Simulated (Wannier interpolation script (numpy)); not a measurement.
# The intrinsic spin Hall effect of SbAs

SbAs, trigonal, space group R3m (No. 160), a = 4.065 Å and c = 11.150 Å. Bands with spin–orbit coupling from PBE in Quantum ESPRESSO were turned into Wannier functions on 4 × 4 × 4 k-points and interpolated to 92 × 92 × 92 for the sum, with Fermi occupations at 100 K. σ^z_xy is the flow along x of spin along z, driven by a field along y. Values are in (ħ/e) S/cm and double in the other common unit, ħ/2e. Here x lies along a and z along c.

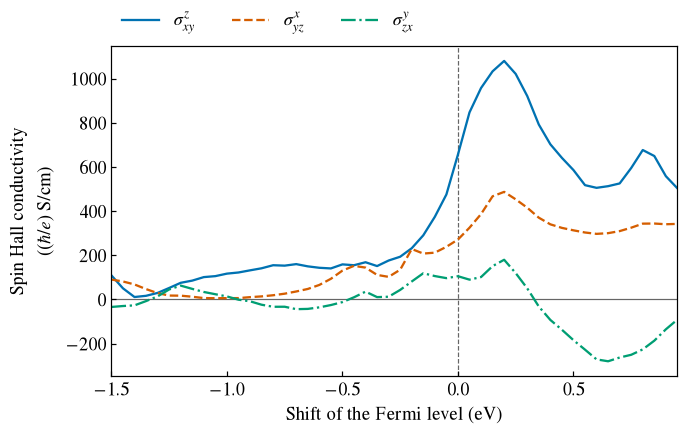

At the Fermi level the component σ^z_xy is 656 (ħ/e) S/cm. It is sensitive to the filling: within 0.1 eV to either side it ranges from 374 to 957 (ħ/e) S/cm. σ^z_xy keeps its sign over the range shown. σ^z_xy lies farthest from zero at +0.20 eV, with 1080 (ħ/e) S/cm. Other potentials or Wannier functions can move such values by a tenth or more. Small kinks in the curve can come from the finite mesh. The other components shown are σ^x_yz = 271 and σ^y_zx = 105 (ħ/e) S/cm at the Fermi level, so the response depends on how spin and current lie to the crystal axes. The shift moves the filling alone; the bands stay those of the pure crystal. The sum holds the intrinsic contribution only, without scattering.

Values given without a source come from calculations.

Wall times in the study that this comes from, which may hold more runs than are used here (PBE, spin-orbit, SbAs, 2 atoms, cutoff 775.5 eV), on shared hosts:

| program | run | k-mesh | hardware | wall time |
| --- | --- | --- | --- | --- |
| Quantum ESPRESSO's pw.x | SCF | 6×6×6 | 4 MPI ranks of Arm Neoverse V2 | 26 s |
| Quantum ESPRESSO's pw.x | states at fixed density | 4×4×4 | 4 MPI ranks of Arm Neoverse V2 | 61 s |
| Wannier interpolation script | sums over meshes up to 92×92×92 | 4×4×4 | 4 threads of Arm Neoverse V2 | 25 s |

Each time is that of one step. Some steps read the files of earlier runs, which need not all be listed here.
